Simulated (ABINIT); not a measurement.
**Beyond one shot: CaF2 (Fluorite)**

Aim: iterate the self-energy on CaF2 (Fluorite) and follow the gap from cycle to cycle.

Program: ABINIT 10.8.3. Level of theory: LDA and many-body steps on it, plane waves. Results are calculated unless marked as measured.

## (1) The structure

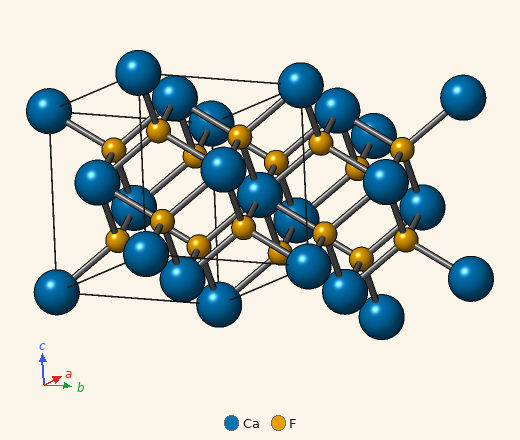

The cell as given, from a free direction (calcium blue, fluorine orange). 1×2×1 cells are drawn. This picture shows the conventional cell, with its axes. Some periodic images of atoms are drawn too.

The cell and positions come from the Crystallography Open Database and are kept as given unless a step says otherwise.

## (2) Empty states on the mesh, 4×4×4 mesh, 42 bands

This step: ABINIT 10.8.3; DFT, LDA, plane waves, norm-conserving pseudopotentials.

The sums over transitions need many empty states on a uniform mesh; this step solves for them.

Input file run.abi:

```
acell 3*1.0 Angstrom
rprim 
  0.000000000000 2.731000000000 2.731000000000
  2.731000000000 0.000000000000 2.731000000000
  2.731000000000 2.731000000000 -0.000000000000
ntypat 2
znucl 20 9
natom 3
typat 1 2 2
xred 
  0.000000000000 0.000000000000 0.000000000000
  0.250000000000 0.250000000000 0.250000000000
  0.750000000000 0.750000000000 0.750000000000
pp_dirpath "pseudos"
pseudos "Ca.upf, F.upf"
ecut 36
ngkpt 4 4 4
nshiftk 1
shiftk 0 0 0
kptopt 1
chksymbreak 0
iscf -2
irdden 1
istwfk *1
nband 42
nbdbuf 4
tolwfr 1e-09
nstep 60
prtvol 0
indata_prefix "in"
outdata_prefix "out"
tmpdata_prefix "tmp"
```

Run with:

```
> OMP_NUM_THREADS=1 mpirun -n 4 abinit run.abi > log
```

Numbers of over 12 decimals in the logs are rounded to 6 here.

What it wrote:

```text
.Version 10.8.3 of ABINIT. v10.8.2 released Aug 2026.

 Symmetries : space group Fm -3 m (#225); Bravais cF (face-center cubic)
[... echo of the input left out ...]
== DATASET  1 ==================================================================
-   mpi_nproc: 4, omp_nthreads: 1 (-1 if OMP is not activated)

--- !DatasetInfo
iteration_state: {dtset: 1, }
dimensions: {natom: 3, nkpt: 8, mband: 42, nsppol: 1, nspinor: 1, nspden: 1, mpw: 2874, }
cutoff_energies: {ecut:  36.0, pawecutdg:  -1.0, }
[...]
0.95356    0.95356    0.95356    1.02255    1.02255    1.02255    1.24435    1.32130
   1.32130    1.32130    1.44455    1.44455    1.44455    1.48506    1.48506    1.56292
   1.72289    1.72586
 prteigrs : prtvol=0 or 1, do not print more k-points.

== END DATASET(S) ==============================================================
================================================================================

 -outvars: echo values of variables after computation  --------
            nband          42
             nkpt           8
          spgroup         225
 [... the other variables as echoed above ...]

 Calculation completed.
```

Wall time 5.1 s (4 MPI ranks of Arm Neoverse V2, shared host); peak memory 0.28 GiB; 20 s of CPU time.

This step gave:

| Quantity | Value |
| --- | --- |
| gap | 6.948 eV |
| k of the valence top | 0.5, 0.5, 0 |
| k of the conduction bottom | 0, 0, 0 |
| least direct gap | 7.206 eV |
| k points computed | 8 |
| lowest point of the top converged band, above the valence top | 38.65 eV |

On this mesh the gap is 6.948 eV.

The density comes from a self-consistent run that is not shown.

## (3) Screening, 4×4×4 mesh, 38 bands, screening to 106.1 eV

The RPA dielectric matrix is built and inverted for each q.

This step: RPA screening on LDA, plane waves, norm-conserving pseudopotentials.

Changes to run.abi since step 2:

```diff
@@ -21,10 +21,11 @@
 chksymbreak 0
-iscf -2
-irdden 1
 istwfk *1
-nband 42
-nbdbuf 4
-tolwfr 1e-09
-nstep 60
-prtvol 0
+occopt 1
+irdwfk 1
+optdriver 3
+nband 38
+ecuteps 3.9
+inclvkb 2
+awtr 1
+symchi 1
 indata_prefix "in"
```

What it wrote:

```text
.Version 10.8.3 of ABINIT. v10.8.2 released Aug 2026.

 Symmetries : space group Fm -3 m (#225); Bravais cF (face-center cubic)
[... echo of the input left out ...]
== DATASET  1 ==================================================================
-   mpi_nproc: 4, omp_nthreads: 1 (-1 if OMP is not activated)

--- !DatasetInfo
iteration_state: {dtset: 1, }
dimensions: {natom: 3, nkpt: 8, mband: 38, nsppol: 1, nspinor: 1, nspden: 1, mpw: 2874, }
cutoff_energies: {ecut:  36.0, pawecutdg:  -1.0, }
electrons: {nelect:   2.40000000E+01, charge:   0.00000000E+00, occopt:   1.00000000E+00, tsmear:   1.00000000E-02, }

 SCREENING: Calculation of the susceptibility and dielectric matrices

 Based on a program developped by R.W. Godby, V. Olevano, G. Onida, and L. Reining.
 Incorporated in ABINIT by V. Olevano, G.-M. Rignanese, and M. Torrent.
.Using double precision arithmetic ; gwpc =  8

[... cell and pseudopotentials left out ...]
--------------------------------------------------------------------------------

 ==== K-mesh for the wavefunctions ====
 Number of points in the irreducible wedge :     8
[... list of points left out ...]
 Together with 48 symmetry operations and time-reversal symmetry
 yields    64 points in the full Brillouin Zone.

 ==== Q-mesh for the screening function ====
 Number of points in the irreducible wedge :     8
[... list of points left out ...]
 Together with 48 symmetry operations and time-reversal symmetry
 yields    64 points in the full Brillouin Zone.

 setmesh: FFT mesh size selected  =    25x   25x   25
          total number of points  =        15625

 vcoul_init : cutoff-mode = AUXILIARY_FUNCTION
 q-points for optical limit:   1
     1)      0.000010    0.000020    0.000030

- screening: taking advantage of time-reversal symmetry
- Maximum band index for partially occupied states nbvw = 12
- Remaining bands to be divided among processors   nbcw = 26
- Number of bands treated by each node ~6

 Number of electrons calculated from density =   24.0000; Expected =   24.0000
 average of density, n =  0.087301
 r_s =    1.3984
 omega_plasma =   28.5013 [eV]

 calculating chi0 at frequencies [eV] :
  1    0.000000E+00    0.000000E+00
  2    0.000000E+00    2.850135E+01

--------------------------------------------------------------------------------
  q-point number  1        q = ( 0.000000, 0.000000, 0.000000) [r.l.u.]
--------------------------------------------------------------------------------
[... chi0 elements left out ...]
 For q-point:  0.000010 0.000020 0.000030
  dielectric constant =   2.2188
  dielectric constant without local fields =   2.3773

  Average fulfillment of the sum rule on Im[epsilon] for q-point    1 :     30.26  [%]
[... wings left out ...]
  q-point number  2        q = ( 0.250000, 0.000000, 0.000000) [r.l.u.]
--------------------------------------------------------------------------------
[... chi0 elements left out ...]
  Average fulfillment of the sum rule on Im[epsilon] for q-point    2 :     47.45  [%]

 [... 6 further q-points ...]
```

Elapsed: 4.9 s, on 4 MPI ranks; peak memory 0.51 GiB; 19 s of CPU time.

Numbers from this step:

```
ε∞ with local fields, on this mesh, along the program's q direction : 2.219
the same without local fields                                       : 2.377
plasma frequency                                                    : 28.50 eV
plane waves in the screening matrix                                 : 113
```

Local fields lower ε∞ by 7 %. On a Γ-centred mesh this coarse the value itself is usually too large, while a short band sum pulls it down.

## (4) G0W0

The self-energy is evaluated for the states that the input lists, and the levels follow from it, in one-shot runs by the linearised quasiparticle equation.

This step: G0W0 on LDA, plane waves, norm-conserving pseudopotentials.

Changes to run.abi since step 3:

```diff
@@ -24,8 +24,17 @@
 irdwfk 1
-optdriver 3
+optdriver 4
 nband 38
+gwcalctyp 0
+ecutsigx 36
+symsigma 1
+nkptgw 2
+kptgw 
+  0.5000000000 0.5000000000 0.0000000000
+  0.0000000000 0.0000000000 0.0000000000
+bdgw 
+  10 14
+  10 15
 ecuteps 3.9
-inclvkb 2
-awtr 1
-symchi 1
+irdscr 1
+ppmodel 1
 indata_prefix "in"
```

What it wrote:

```text
.Version 10.8.3 of ABINIT. v10.8.2 released Aug 2026.

 Symmetries : space group Fm -3 m (#225); Bravais cF (face-center cubic)
[... echo of the input left out ...]
== DATASET  1 ==================================================================
-   mpi_nproc: 4, omp_nthreads: 1 (-1 if OMP is not activated)

--- !DatasetInfo
iteration_state: {dtset: 1, }
dimensions: {natom: 3, nkpt: 8, mband: 38, nsppol: 1, nspinor: 1, nspden: 1, mpw: 2874, }
cutoff_energies: {ecut:  36.0, pawecutdg:  -1.0, }
electrons: {nelect:   2.40000000E+01, charge:   0.00000000E+00, occopt:   1.00000000E+00, tsmear:   1.00000000E-02, }

 SIGMA: Calculation of the GW corrections

 Based on a program developped by R.W. Godby, V. Olevano, G. Onida, and L. Reining.
 Incorporated in ABINIT by V. Olevano, G.-M. Rignanese, and M. Torrent.
.Using double precision arithmetic ; gwpc =  8

[... cell and pseudopotentials left out ...]
--------------------------------------------------------------------------------

 ==== K-mesh for the wavefunctions ====
 Number of points in the irreducible wedge :     8
[... list of points left out ...]
 Together with 48 symmetry operations and time-reversal symmetry
 yields    64 points in the full Brillouin Zone.

 ==== Q-mesh for screening function ====
 Number of points in the irreducible wedge :     8
[... list of points left out ...]
 Together with 48 symmetry operations and time-reversal symmetry
 yields    64 points in the full Brillouin Zone.

 vcoul_init : cutoff-mode = AUXILIARY_FUNCTION
 q-points for optical limit:   1
     1)      0.000010    0.000020    0.000030
 setmesh: FFT mesh size selected  =    40x   40x   40
          total number of points  =        64000

 Number of electrons calculated from density =   24.0000; Expected =   24.0000
 average of density, n =  0.087301
 r_s =    1.3984
 omega_plasma =   28.5013 [eV]

 === KS Band Gaps ===
  >>>> For spin  1
   Minimum direct gap =   7.2058 [eV], located at k-point      :   0.0000  0.0000  0.0000
   Fundamental gap    =   6.9483 [eV], Top of valence bands at :   0.5000  0.5000  0.0000
                                       Bottom of conduction at :   0.0000  0.0000  0.0000
 SIGMA fundamental parameters:
 PLASMON POLE MODEL  1
 number of plane-waves for SigmaX                 2741
 number of plane-waves for SigmaC and W            113
 number of plane-waves for wavefunctions          2741
 number of bands                                    38
 number of independent spin polarizations            1
 number of spinorial components                      1
 number of k-points in IBZ                           8
 number of q-points in IBZ                           8
 number of symmetry operations                      48
 number of k-points in BZ                           64
 number of q-points in BZ                           64
 number of frequencies for dSigma/dE                 9
 frequency step for dSigma/dE [eV]                0.25
 number of omega for Sigma on real axis              0
 max omega for Sigma on real axis  [eV]           0.00
 zcut for avoiding poles [eV]                     0.10

 EPSILON^-1 parameters (SCR file):
 dimension of the eps^-1 matrix on file            113
 dimension of the eps^-1 matrix used               113
 number of plane-waves for wavefunctions          2741
 number of bands                                    38
 number of q-points in IBZ                           8
 number of frequencies                               2
 number of real frequencies                          1
 number of imag frequencies                          1

 matrix elements of self-energy operator (all in [eV])

 Perturbative Calculation

--- !SelfEnergy_ee
iteration_state: {dtset: 1, }
kpoint     : [   0.500,    0.500,    0.000, ]
spin       : 1
KS_gap     :    7.900
QP_gap     :   12.825
Delta_QP_KS:    4.925
data: !SigmaeeData |
     Band     E0 <VxcDFT>   SigX SigC(E0)      Z dSigC/dE  Sig(E)    E-E0       E
       10   0.379 -22.250 -29.925   5.316   0.812  -0.232 -24.165  -1.915  -1.536
       11   0.379 -22.250 -29.925   5.316   0.812  -0.232 -24.165  -1.915  -1.536
       12   0.748 -22.832 -30.578   5.402   0.812  -0.231 -24.736  -1.903  -1.156
       13   8.648 -13.450  -7.309  -2.691   0.876  -0.142 -10.428   3.022  11.670
       14  10.204 -15.967  -8.353  -3.112   0.873  -0.145 -12.036   3.930  14.134

--- !SelfEnergy_ee
iteration_state: {dtset: 1, }
kpoint     : [   0.000,    0.000,    0.000, ]
spin       : 1
KS_gap     :    7.206
QP_gap     :   11.042
Delta_QP_KS:    3.836
data: !SigmaeeData |
     Band     E0 <VxcDFT>   SigX SigC(E0)      Z dSigC/dE  Sig(E)    E-E0       E
       10   0.490 -22.410 -30.152   5.338   0.812  -0.231 -24.362  -1.952  -1.462
       11   0.490 -22.410 -30.152   5.338   0.812  -0.231 -24.362  -1.952  -1.462
       12   0.490 -22.410 -30.152   5.338   0.812  -0.231 -24.362  -1.952  -1.462
       13   7.696 -10.137  -5.238  -2.782   0.890  -0.123  -8.253   1.884   9.581
       14   9.815 -14.791  -7.132  -3.184   0.874  -0.144 -10.879   3.913  13.727
       15   9.815 -14.791  -7.132  -3.184   0.874  -0.144 -10.879   3.913  13.727

== END DATASET(S) ==============================================================
================================================================================

 -outvars: echo values of variables after computation  --------
           etotal      0.0000000000E+00
            nband          38
             nkpt           8
          spgroup         225
 [... the other variables as echoed above ...]

 Calculation completed.
```

Wall time 2.9 s (4 MPI ranks); peak memory 0.16 GiB.

Numbers from this step:

| Quantity | Value |
| --- | --- |
| G0W0 gap on the points computed | 10.74 eV |
| starting gap on the mesh | 6.948 eV |
| k of the valence top | 0.5, 0.5, 0 |
| k of the conduction bottom | 0, 0, 0 |
| Z at the valence top | 0.812 |
| Z at the conduction bottom | 0.89 |
| least direct G0W0 gap on the computed points | 11.04 eV |

The gap on the mesh goes from 6.95 eV to 10.74 eV, a correction of +3.79 eV.

## (5) evGW0, cycle 1

This step: evGW0 on LDA, plane waves, norm-conserving pseudopotentials.

Changes to run.abi since step 4:

```diff
@@ -26,12 +26,24 @@
 nband 38
-gwcalctyp 0
+gwcalctyp 10
 ecutsigx 36
 symsigma 1
-nkptgw 2
+nkptgw 8
 kptgw 
+  0.0000000000 0.0000000000 0.0000000000
+  0.2500000000 0.0000000000 0.0000000000
+  0.5000000000 0.0000000000 0.0000000000
+  0.2500000000 0.2500000000 0.0000000000
+  0.5000000000 0.2500000000 0.0000000000
+  -0.2500000000 0.2500000000 0.0000000000
   0.5000000000 0.5000000000 0.0000000000
-  0.0000000000 0.0000000000 0.0000000000
+  -0.2500000000 0.5000000000 0.2500000000
 bdgw 
-  10 14
-  10 15
+  7 18
+  7 18
+  7 18
+  7 18
+  7 18
+  7 18
+  7 18
+  7 18
 ecuteps 3.9
```

What it wrote:

```text
.Version 10.8.3 of ABINIT. v10.8.2 released Aug 2026.

 Symmetries : space group Fm -3 m (#225); Bravais cF (face-center cubic)
[... echo of the input left out ...]
== DATASET  1 ==================================================================
-   mpi_nproc: 4, omp_nthreads: 1 (-1 if OMP is not activated)

--- !DatasetInfo
iteration_state: {dtset: 1, }
dimensions: {natom: 3, nkpt: 8, mband: 38, nsppol: 1, nspinor: 1, nspden: 1, mpw: 2874, }
cutoff_energies: {ecut:  36.0, pawecutdg:  -1.0, }
electrons: {nelect:   2.40000000E+01, charge:   0.00000000E+00, occopt:   1.00000000E+00, tsmear:   1.00000000E-02, }

 SIGMA: Calculation of the GW corrections

 Based on a program developped by R.W. Godby, V. Olevano, G. Onida, and L. Reining.
 Incorporated in ABINIT by V. Olevano, G.-M. Rignanese, and M. Torrent.
.Using double precision arithmetic ; gwpc =  8

[... cell and pseudopotentials left out ...]
--------------------------------------------------------------------------------

 ==== K-mesh for the wavefunctions ====
 Number of points in the irreducible wedge :     8
[... list of points left out ...]
 Together with 48 symmetry operations and time-reversal symmetry
 yields    64 points in the full Brillouin Zone.

 ==== Q-mesh for screening function ====
 Number of points in the irreducible wedge :     8
[... list of points left out ...]
 Together with 48 symmetry operations and time-reversal symmetry
 yields    64 points in the full Brillouin Zone.

 vcoul_init : cutoff-mode = AUXILIARY_FUNCTION
 q-points for optical limit:   1
     1)      0.000010    0.000020    0.000030
 setmesh: FFT mesh size selected  =    40x   40x   40
          total number of points  =        64000

 Number of electrons calculated from density =   24.0000; Expected =   24.0000
[...]
spin       : 1
KS_gap     :    7.900
QP_gap     :   12.825
Delta_QP_KS:    4.925
data: !SigmaeeData |
     Band     E_DFT   <VxcDFT>   E(N-1)  <Hhartree>   SigX  SigC[E(N-1)]    Z     dSigC/dE  Sig[E(N)]  DeltaE  E(N)_pert E(N)_diago
[...]
--- !SelfEnergy_ee
iteration_state: {dtset: 1, }
kpoint     : [  -0.250,    0.500,    0.250, ]
spin       : 1
KS_gap     :    8.325
QP_gap     :   13.335
Delta_QP_KS:    5.010
data: !SigmaeeData |
     Band     E_DFT   <VxcDFT>   E(N-1)  <Hhartree>   SigX  SigC[E(N-1)]    Z     dSigC/dE  Sig[E(N)]  DeltaE  E(N)_pert E(N)_diago
[...]
17    11.621   -17.686    11.621    29.307    -9.362    -3.215     0.864    -0.158   -13.274     4.412    16.033    16.730
       18    14.951   -12.939    14.951    27.891    -5.775    -3.350     0.863    -0.158    -9.646     3.293    18.244    18.765

 New Fermi energy :        1.509803E-01 Ha ,    4.108385E+00 eV

 === QP Band Gaps ===
  >>>> For spin  1
   Minimum direct gap =  11.7263 [eV], located at k-point      :   0.0000  0.0000  0.0000
   Fundamental gap    =  11.4089 [eV], Top of valence bands at :   0.5000  0.5000  0.0000
                                       Bottom of conduction at :   0.0000  0.0000  0.0000

 writing QP data on file : out_QPS

 Convergence of QP corrections
 >>>>> For spin  1 <<<<<
.  kptgw no:  1; Maximum DeltaE = (  -1.952  -0.000) for band index: 10
.  kptgw no:  2; Maximum DeltaE = (  -1.983   0.000) for band index: 11
.  kptgw no:  3; Maximum DeltaE = (  -2.047   0.000) for band index: 12
[...]
.  kptgw no:  7; Maximum DeltaE = (  -1.915  -0.000) for band index: 11
.  kptgw no:  8; Maximum DeltaE = (  -1.899  -0.000) for band index: 11

== END DATASET(S) ==============================================================
================================================================================

 -outvars: echo values of variables after computation  --------
           etotal      0.0000000000E+00
            nband          38
             nkpt           8
          spgroup         225
 [... the other variables as echoed above ...]

 Calculation completed.
```

It took 17 s on 4 MPI ranks; peak memory 0.96 GiB.

This step gave:

* quasiparticle gap on the mesh: 11.41 eV
* gap of the density functional on the mesh: 6.948 eV
* k of the valence top: 0.5, 0.5, 0
* k of the conduction bottom: 0, 0, 0
* Z at the valence top: 0.812
* Z at the conduction bottom: 0.89
* least direct quasiparticle gap on the computed points: 11.73 eV

Against G0W0 in ABINIT (4×4×4 mesh, 38 bands, screening to 106.1 eV, Godby-Needs plasmon pole), the gap moves by +0.672 eV. This first cycle still uses the starting levels; it takes the full correction, at all points of the mesh, and its linearised value is 10.737 eV.

## (6) evGW0, cycle 2

The corrected levels of the last cycle go back in.

Changes to run.abi since step 5:

```diff
@@ -51,2 +51,3 @@
 ppmodel 1
+irdqps 1
 indata_prefix "in"
```

What it wrote:

```text
.Version 10.8.3 of ABINIT. v10.8.2 released Aug 2026.

 Symmetries : space group Fm -3 m (#225); Bravais cF (face-center cubic)
[... echo of the input left out ...]
== DATASET  1 ==================================================================
-   mpi_nproc: 4, omp_nthreads: 1 (-1 if OMP is not activated)

--- !DatasetInfo
iteration_state: {dtset: 1, }
dimensions: {natom: 3, nkpt: 8, mband: 38, nsppol: 1, nspinor: 1, nspden: 1, mpw: 2874, }
cutoff_energies: {ecut:  36.0, pawecutdg:  -1.0, }
[...]
.  kptgw no:  3; Maximum DeltaE = (   0.063   0.000) for band index: 11
[...]
.  kptgw no:  7; Maximum DeltaE = (   0.084   0.000) for band index:  9
.  kptgw no:  8; Maximum DeltaE = (   0.041   0.000) for band index: 12

== END DATASET(S) ==============================================================
================================================================================

 -outvars: echo values of variables after computation  --------
           etotal      0.0000000000E+00
            nband          38
             nkpt           8
          spgroup         225
 [... the other variables as echoed above ...]

 Calculation completed.
```

Elapsed: 18 s, on 4 MPI ranks; peak memory 0.96 GiB.

Numbers from this step:

- quasiparticle gap on the mesh: 11.33 eV
- gap of the density functional on the mesh: 6.948 eV
- k of the valence top: 0.5, 0.5, 0
- k of the conduction bottom: 0, 0, 0
- least direct quasiparticle gap on the computed points: 11.64 eV

Against the cycle before, the gap moves by −0.075 eV.

(Continued in part 2 of 3.)

[Paths, hosts, dates, memory and timing lines, banners, echoed tables and standing remarks are left out of the program output.]

[Logs are printed without paths, hosts, clocks, repeated set-up lines and the standing remarks that a program may print on its own settings, such as how far it seeks lower states.]

[Runs of the session that timed out or met a known fault of the program may be left out.]

[Hosts, paths, dates, database ids (printed as entryN), source tags and the programs' standing remarks are cut or masked in the printed files.]

[G0W0 gaps are taken among the corrected bands and points alone; a level outside them can change the order at an edge.]

[Where the unnamed code stands beside ABINIT at settings called matched, ABINIT's density can come from a denser mesh and the files from another edition; pairs whose starting gaps differed by over 0.03 eV were left out, so agreement reads better than it is.]
